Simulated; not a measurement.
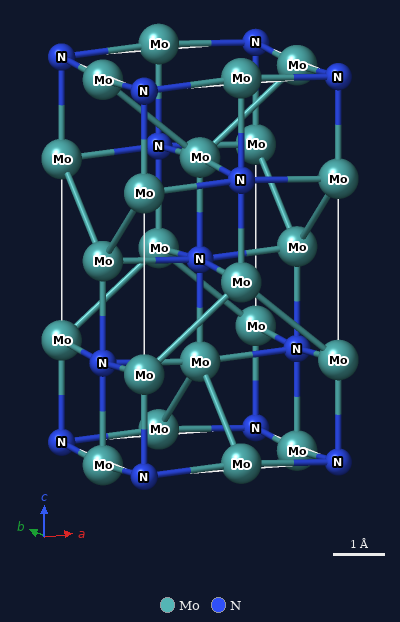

*The input geometry (ball-and-stick view of the cell 2 times as large as that of the calculation, set on its symmetry axes, seen slightly off an axis).*

# Run report: Mo2N, single-point calculation

- system: Mo2N (I4₁/amd, 6 atoms in the cell)
- method: DFT, r2SCAN, plane waves, PAW, no spin polarisation

The structure derives from an entry of the Crystallography Open Database.

The input
```yaml
crystal:
  lattice:
    - [-2.1087109713, 2.1087109713, 3.9129624264]
    - [2.1087109713, -2.1087109713, 3.9129624264]
    - [2.1087109713, 2.1087109713, -3.9129624264]
  atoms:
    - { symbol: Mo, position: [0.2647475205, 0.2647475205, 0.0] }
    - { symbol: Mo, position: [0.0147475205, 0.5147475205, 0.5] }
    - { symbol: Mo, position: [0.4852524795, 0.9852524795, 0.5] }
    - { symbol: Mo, position: [0.7352524795, 0.7352524795, 0.0] }
    - { symbol: "N", position: [0.0, 0.0, 0.0] }
    - { symbol: "N", position: [0.75, 0.25, 0.5] }
basis:
  ecutwfc: 500
kpoints:
  mp_grid: { grid: [12, 12, 12], shift: [0.5, 0.5, 0.5] }
hamiltonian:
  xc: r2scan
scf:
  occupations: { method: gaussian, width: 0.1 }
  lower_state_search: "off"
output:
  forces: true
  eigenvalues: true
  stress: true
```

Launch command:
```bash
dft run input.yaml --threads 1 --pin off --max-ram 2560MiB --backend cpu --events-out ev --progress --plain --runs-dir out
```

The program's output
```
Engine: dft, x86_64-unknown-linux-gnu
Pseudopotentials: kind: paw
Pseudopotential: Mo, paw, valence charge 14, recommended cutoff 500 eV (meta_gga), Mo.paw
Pseudopotential: N, paw, valence charge 5, recommended cutoff 500 eV (meta_gga), N.paw
Functional definition: r2SCAN
  parameter k0 = 0.174
  parameter k1 = 0.065
  parameter a1 = 4.9479
  exchange = r2scan_x(k0 = k0, k1 = k1, a1 = a1)
  correlation = r2scan_c
Crystal: 6 atoms, lattice volume = 69.598 Å³
Basis set: ecut = 500 eV, 1727 PW (Γ), exchange–correlation on 144×144×144 points (64 copies of the dense FFT grid, shifted against one another)
Bands: 40, of which v1, the nominal top of the filled ones, is band 33 counted from 1 (32 counted from 0)
Symmetry: 16 space group operations
Space group: I41/amd (ITA 141), of the structure as read, at distance tolerance 4.1e-5 Å
k-points: 159 of 1728
Non-local potential: Mo, projectors of the file, l = 0: 3, l = 1: 2, l = 2: 2, l = 3: 1
Non-local potential: N, projectors of the file, l = 0: 2, l = 1: 2, l = 2: 1
PAW form: soft (Blöchl's): semilocal exchange-correlation on the pseudo side does not see the compensation charge
PAW frozen core: Mo, regenerated for the run's functional (the file was generated under x = pbe(κ = 0.804, μ = 0.2195149727645171), c = pbe(β = 0.06672455060314922))
PAW frozen core: N, regenerated for the run's functional (the file was generated under x = pbe(κ = 0.804, μ = 0.2195149727645171), c = pbe(β = 0.06672455060314922))
PAW one-centre angular grid: Mo, 590 points (default); XC on 160 Gauss nodes
PAW one-centre angular grid: N, 302 points (default); XC on 160 Gauss nodes
Initial density: superposition of atomic densities (neutral atoms: chi_scale 0, normalization atom), corrected by the library's trained network
Initial wavefunctions: pseudopotential atomic-orbital guess
Functional: x = r2scan, c = r2scan; τ floored in thin density (d = 2e-4 eV/Å³)
SCF iter   1: F=-20641.836851 eV  HF=-20641.771041 eV  |F-HF|=6.58e-2  |Δ(HF+E_count)|=         —  Δρ=1.22e-2  dr2=7.21e-2  dr2_τ=3.42e-1  ethr=1.77e-3  ⟨swp⟩=5.4  Hψ=23553  notcnv=0
preconditioner: auto → Kerker (q_TF=auto, 2.704 Å⁻¹)  [metal: Δε(μ)=0.004 eV  Ē_g=7.672 eV  σ=0.100 eV  W_gap=0.02  n_scr=22 (ndim 8)  ℏωp=26.0 eV  f_vac=0.000  D(μ)=3.77/eV (n_scr^D=34)]
SCF iter   2: F=-20641.868093 eV  HF=-20641.870583 eV  |F-HF|=2.49e-3  |Δ(HF+E_count)|=   9.95e-2  Δρ=7.09e-3  dr2=1.83e-2  dr2_τ=1.10e-3  ethr=1.09e-4  ⟨swp⟩=2.0  Hψ=11807  notcnv=0  defer=199
SCF iter   3: F=-20641.873543 eV  HF=-20641.873934 eV  |F-HF|=3.90e-4  |Δ(HF+E_count)|=   3.35e-3  Δρ=1.47e-3  dr2=1.19e-3  dr2_τ=9.09e-5  ethr=2.77e-5  ⟨swp⟩=2.4  Hψ=11310  notcnv=0  defer=199
SCF iter   4: F=-20641.873868 eV  HF=-20641.874203 eV  |F-HF|=3.35e-4  |Δ(HF+E_count)|=   2.69e-4  Δρ=1.02e-3  dr2=6.51e-4  dr2_τ=1.01e-4  ethr=1.81e-6  ⟨swp⟩=2.0  Hψ=9484  notcnv=0  defer=199
SCF iter   5: F=-20641.874162 eV  HF=-20641.874175 eV  |F-HF|=1.27e-5  |Δ(HF+E_count)|=   2.80e-5  Δρ=3.65e-4  dr2=7.70e-5  dr2_τ=2.46e-6  ethr=9.86e-7  ⟨swp⟩=2.0  Hψ=8602  notcnv=0  defer=199
SCF iter   6: F=-20641.874190 eV  HF=-20641.874189 eV  |F-HF|=2.10e-7  |Δ(HF+E_count)|=   1.48e-5  Δρ=4.17e-5  dr2=1.38e-6  dr2_τ=4.39e-8  ethr=1.17e-7  ⟨swp⟩=2.0  Hψ=8798  notcnv=0  defer=199
SCF iter   7: F=-20641.874190 eV  HF=-20641.874190 eV  |F-HF|=1.53e-8  |Δ(HF+E_count)|=   5.88e-7  Δρ=1.01e-5  dr2=5.64e-8  dr2_τ=2.63e-9  ethr=1.52e-10  ⟨swp⟩=7.5  Hψ=29341  notcnv=0
SCF 1 converged in 7 iterations: F = -20641.874190 eV  dr2 = 5.64e-8
  greatest PAW one-centre occupation: 0.997 electrons in one spin orbital (limit 2), on the Mo atom at site 2 (counted from 0), in its partial waves of l = 0
SCF converged after 7 iterations
Free energy (F): -20641.874190 eV
Harris-Foulkes:  -20641.874190 eV  (|F-HF|=1.53e-8)
Internal energy: -20641.855924 eV  (E = F + TS)
E sigma→0 (E₀):  -20641.865057 eV
Entropy (-TS):   -0.018266 eV (-3.044 meV/atom)
Fermi energy:    21.862948 eV
--- Per-component energies (eV) ---
  E_band       = -162.759807
  E_kinetic    = 2037.173532
  E_local      = -3269.424176  (includes V_loc(G=0)·N_el)
  E_nonlocal   = 659.971350
  E_hartree    = 1074.578984
  E_xc         = -837.403181
  E_vxc        = -1199.401640  (∫ρ·V_xc dr)
  E_paw        = -13127.045474  (= ΣΔE_a)
  E_vpaw       = -617.623564  (= ΣTr[D̂ρ^β])
  E_aug_tail   = 0.000065  (compensation charges beyond the density's cutoff)
  E_vtau       = 77.385291  (kinetic-family band-sum trace: ∫τ·v_τ [+ j·A + Jᵃ·Aᵃ] dr)
  E_ewald      = -7178.763079
  E_core_change = -0.943944  (= ΣΔE_core)
  E_smearing   = -0.018266  (= −TS)
  E_closure    = 0.000000  (closes the sum)
  Σ components = -20641.874190   (vs F -20641.874190, Δ=0.00e0)
--- Forces (eV/Å), atoms counted from 1 ---
  atom   1  Mo    -0.00000000    -0.00000000     0.00749083
  atom   2  Mo    -0.00000000     0.00000000     0.00749083
  atom   3  Mo     0.00000000     0.00000000    -0.00749083
  atom   4  Mo    -0.00000000     0.00000000    -0.00749083
  atom   5  N      0.00000000     0.00000000    -0.00000000
  atom   6  N     -0.00000000     0.00000000     0.00000000
  max |Σ_I F_I| component: 9.54e-18 eV/Å
--- Stress (GPa, compression-positive) ---
       10.282516       0.000000       0.000000
        0.000000      10.282516      -0.000000
        0.000000      -0.000000      10.213147
  P = ⅓ Tr σ = 10.2594 GPa (102.594 kbar)
--- Band table (eV; the first three rows and the last of 159) ---
  k-point 0: bands = ["-41.9435", "-41.7232", "-41.7008", "-41.6504", "-15.7736", "-15.5761", "-15.5385", "-15.4514", "-15.4257", "-15.2574", "-15.1918", "-15.1349", "-15.0810", "-14.7481", "-14.5628", "-14.5339", "3.2215", "3.7599", "14.4052", "15.0615", "15.2470", "15.7724", "15.9348", "16.0538", "16.3871", "16.5439", "16.9721", "19.3716", "19.5300", "20.0307", "20.2163", "20.9120", "21.3131", "21.3539", "22.0620", "22.5998", "24.0150", "24.0759", "24.3429", "24.4101"]
  k-point 1: bands = ["-41.9204", "-41.7301", "-41.7102", "-41.6573", "-15.7302", "-15.6976", "-15.6485", "-15.3793", "-15.3639", "-15.3266", "-15.1319", "-15.0830", "-14.9678", "-14.7924", "-14.6375", "-14.5440", "3.5010", "3.9867", "14.2082", "14.3709", "14.7820", "15.2968", "15.5877", "15.8633", "16.6083", "16.9678", "17.5155", "19.1961", "19.6403", "19.6938", "19.8951", "20.6413", "21.3755", "21.7322", "22.7503", "22.9623", "23.0893", "23.7671", "24.2546", "24.5066"]
  k-point 2: bands = ["-41.8854", "-41.7394", "-41.7232", "-41.6702", "-15.8216", "-15.7830", "-15.6476", "-15.4086", "-15.2807", "-15.2637", "-15.1488", "-15.0138", "-14.8643", "-14.8421", "-14.6975", "-14.5607", "3.9070", "4.3094", "13.6569", "13.8459", "14.2475", "14.6790", "14.9118", "15.5835", "17.1150", "17.3696", "18.3564", "19.0220", "19.2709", "19.6202", "20.2072", "20.2292", "21.5688", "22.0577", "22.4884", "23.0810", "23.2336", "23.5413", "24.2279", "24.4749"]
  k-point 158: bands = ["-41.8152", "-41.8142", "-41.6981", "-41.6934", "-15.8050", "-15.8006", "-15.3773", "-15.3597", "-15.2445", "-15.2206", "-15.1822", "-15.1488", "-14.9601", "-14.9212", "-14.6227", "-14.6203", "3.4984", "3.5029", "14.7664", "14.9161", "15.6141", "15.6365", "16.3244", "16.3911", "16.5735", "16.7228", "17.2946", "17.3062", "18.0678", "18.2738", "21.4467", "21.5047", "21.8077", "21.8515", "22.6319", "22.6764", "23.7336", "23.9132", "24.3581", "24.4687"]
```

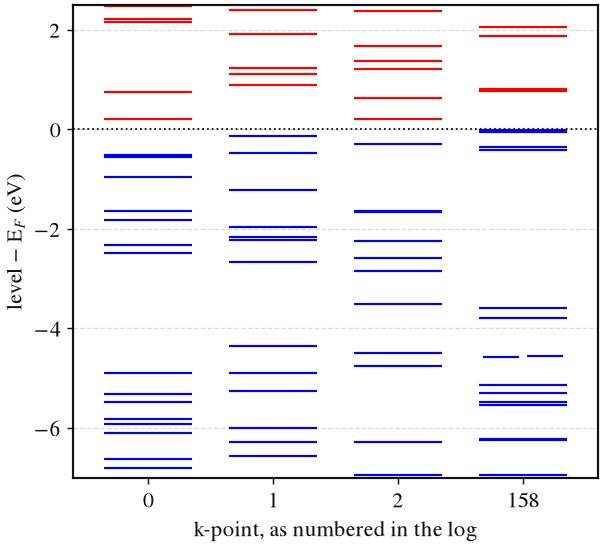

*Kohn–Sham levels near the Fermi level (dotted) at the few k-points that the log prints; levels within 0.02 eV of each other stand side by side.*

The system is metallic on the full mesh.

Key numbers

| quantity | value |
| --- | --- |
| outcome | converged |
| space group (tolerance 0.01 Å) | I4₁/amd (141) |
| electrons treated | 66 |
| free energy | −20641.8742 eV |
| Fermi energy | 21.863 eV |
| gap on the k-point mesh | none (metallic) |
| pressure | 10.26 GPa |
| largest force (length of the vector) | 0.007 eV/Å |
| hardware | 1 thread of Intel Xeon (Sapphire Rapids), 64 GiB of memory available, shared host |
| wall time | 32 s |
| peak memory | 0.87 GiB |

Notes

Settings chosen away from the usual ones: scf.lower_state_search set to off; kpoints.mp_grid.shift set to [0.5, 0.5, 0.5]. The cell is under a pressure of 10.3 GPa at this level, so it is not at its equilibrium volume.
